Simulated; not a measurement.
# C₂H₄GeS: reading failed and doubtful runs

3 inputs were typed for C₂H₄GeS. Each is run as it stands; the log then has to tell whether the result can be used.

The runs use an electronic-structure code, Gaussian basis; the settings change from run to run.

### 1 The geometry

An earlier PBE0-D4 in a triple-zeta def2 set relaxation fixed the geometry.

SMILES `S=[C]1[CH2][GeH2]1`, 8 atoms, charge 0, spin multiplicity 1.

Atoms are counted from 1 here; the program's logs count them from 0.

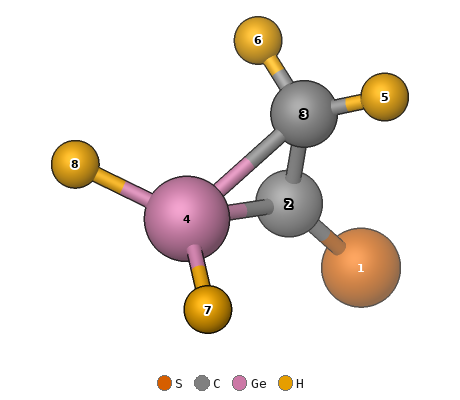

The structure; sulfur orange, carbon grey, germanium pink, hydrogen amber; atoms are numbered from 1 in the order of the file.

### 2 Attempt 1

Contents of in.yaml:

```yaml
crystal:
  periodic: [false, false, false]
  atoms:
    - {symbol: S, position_ang: [-1.689016, 1.850283, 0.675775]}
    - {symbol: C, position_ang: [-0.644916, 0.659791, 0.464467]}
    - {symbol: C, position_ang: [0.783890, 0.520402, 0.189531]}
    - {symbol: Ge, position_ang: [-0.319873, -1.024052, -0.441974]}
    - {symbol: H, position_ang: [1.314158, 1.312849, -0.333622]}
    - {symbol: H, position_ang: [1.358343, 0.083975, 1.009245]}
    - {symbol: H, position_ang: [-0.766267, -1.143193, -1.895886]}
    - {symbol: H, position_ang: [0.055779, -2.317157, 0.276663]}
basis:
  gaussian: {orbitals: aug-pcseg-2}
magnetization: {spin_polarized: true, initial_magnetization: 1}
hamiltonian: {xc: {name: wPBEh}}
```

Run with:

```bash
$ dft run in.yaml --threads 2 --pin off --events-out ev --progress --plain --max-ram 4352MiB
```

The program printed:

```text
Error: a molecule whose nuclei and cores have a total charge of 64 cannot have a net charge of 0 together with 1 unpaired electrons
```

It took 0.05 s on 2 threads of Arm Neoverse V2, shared host.

**Diagnosis.** Refused before any calculation. The number of unpaired electrons doesn't fit the electron count. To mend it, make charge and initial_magnetization agree: an even electron count takes an even number of unpaired electrons.

### 3 Attempt 2

Contents of in.yaml:

```yaml
crystal:
  periodic: [false, false, false]
  atoms:
    - {symbol: S, position_ang: [-3.693483, 3.981672, 1.438453]}
    - {symbol: C, position_ang: [-1.398976, 1.341981, 1.101925]}
    - {symbol: C, position_ang: [1.646309, 1.194213, 0.380745]}
    - {symbol: Ge, position_ang: [-0.649804, -2.273083, -0.930867]}
    - {symbol: H, position_ang: [2.817224, 2.832477, -0.766627]}
    - {symbol: H, position_ang: [3.050739, 0.093475, 2.261124]}
    - {symbol: H, position_ang: [-1.668411, -2.491524, -4.250277]}
    - {symbol: H, position_ang: [0.125127, -5.137515, 0.652367]}
basis:
  gaussian: {orbitals: 6-31G}
magnetization: {spin_polarized: true, initial_magnetization: 2}
hamiltonian: {xc: {name: r2SCAN50}, dispersion: d3bj}
accuracy: high
output: {forces: true}
```

The command is unchanged.

The program printed:

```text
Warning: the engine holds no damping parameters fitted to this dispersion correction and functional, so the run takes those fitted to r2scan50 beside the three-body term, which d3bj leaves out (hamiltonian.dispersion, under Limitations)
Functional definition: r2SCAN50
  name "r2SCAN50"
  cite "Bursch, Neugebauer, Ehlert & Grimme, J. Chem. Phys. 156, 134105 (2022) doi:10.1063/5.0086040"
  cite "Furness, Kaplan, Ning, Perdew & Sun, J. Phys. Chem. Lett. 11, 8208 (2020) doi:10.1021/acs.jpclett.0c02405"
  cite "Furness, Kaplan, Ning, Perdew & Sun, J. Phys. Chem. Lett. 11, 9248 (2020) doi:10.1021/acs.jpclett.0c03077"
  parent r2scan
  parameter a = 0.5
  parameter k0 = 0.174
  parameter k1 = 0.065
  parameter a1 = 4.9479
  exchange = (1 - a)*r2scan_x(k0 = k0, k1 = k1, a1 = a1) + a*exact_x
  correlation = r2scan_c
1289 factors; integrals over basis functions are off by at most 9.4e-8 eV
mean field evaluation 1: about -69412.7408 eV, gradient 3.7e1 eV
mean field evaluation 2: about -69047.5633 eV, gradient 1.3e2 eV
mean field evaluation 4: about -69304.3131 eV, gradient 6.9e1 eV
mean field evaluation 8: about -69443.4369 eV, gradient 5.8e0 eV
mean field evaluation 16: about -69449.9977 eV, gradient 1.9e-1 eV
mean field evaluation 32: about -69450.0075 eV, gradient 3.0e-5 eV
mean field evaluation 64: about -69450.0516 eV, gradient 2.3e-1 eV
Error: SIGTERM received: run cancelled behind 84 evaluations of the mean field
```

It took 91 s on 2 threads of Arm Neoverse V2, shared host.

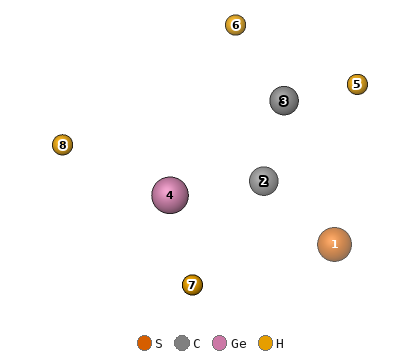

The geometry of this input.

Diagnosis: The run hit its time limit. The geometry is stretched to more than twice its size. The shortest distance is 2.32 Å (C3–H5), against 1.09 Å in the relaxed molecule. It also asks for charge 0 and multiplicity 3, another species or state than the molecule above. Its coordinates are also moved off the relaxed structure. Cure: use the relaxed coordinates, and set charge and spin to those of the species named.

### 4 Attempt 3

Contents of in.yaml:

```yaml
crystal:
  periodic: [true, true, true]
  atoms:
    - {symbol: S, position_ang: [-1.689016, 1.850283, 0.675775]}
    - {symbol: C, position_ang: [-0.644916, 0.659791, 0.464467]}
    - {symbol: C, position_ang: [0.783890, 0.520402, 0.189531]}
    - {symbol: Ge, position_ang: [-0.319873, -1.024052, -0.441974]}
    - {symbol: H, position_ang: [1.314158, 1.312849, -0.333622]}
    - {symbol: H, position_ang: [1.358343, 0.083975, 1.009245]}
    - {symbol: H, position_ang: [-0.766267, -1.143193, -1.895886]}
    - {symbol: H, position_ang: [0.055779, -2.317157, 0.276663]}
basis:
  gaussian: {orbitals: def2-TZVPD, nuclear_model: gaussian}
hamiltonian: {xc: {name: LC-wPBE}}
output: {forces: true}
```

Launched as before.

The program printed:

```text
Error: YAML parse error: error: line 2 column 3: crystal: missing field `lattice` (a structure is typed as `lattice` and `atoms`, a molecule's as `atoms` in Å alone, or read from a run's directory, `checkpoint`)
 --> <input>:2:3
  |
1 | crystal:
2 |   periodic: [true, true, true]
  |   ^ crystal: missing field `lattice` (a structure is typed as `lattice` and `atoms`, a molecule's as `atoms` in Å alone, or read from a run's directory, `checkpoint`)
3 |   atoms:
4 |     - {symbol: S, position_ang: [-1.689016, 1.850283, 0.675775]}
  |
```

Wall time 0.05 s (2 threads of Arm Neoverse V2, shared host).

Diagnosis: Refused before any calculation. The molecule is marked periodic without a cell. To mend it, set periodic to false, or give a lattice.

### 5 How the tries ended

```csv
attempt,level,ended,cause,time
1,wPBEh/aug-pcseg-2,refused,the number of unpaired electrons doesn't fit the electron count,0.05 s
2,r2SCAN50/6-31G,timeout,the geometry is stretched to more than twice its size,91 s
3,LC-wPBE/def2-TZVPD,refused,the molecule is marked periodic without a cell,0.05 s
```

2 refused, 1 timeout. A refusal costs next to no computing time.
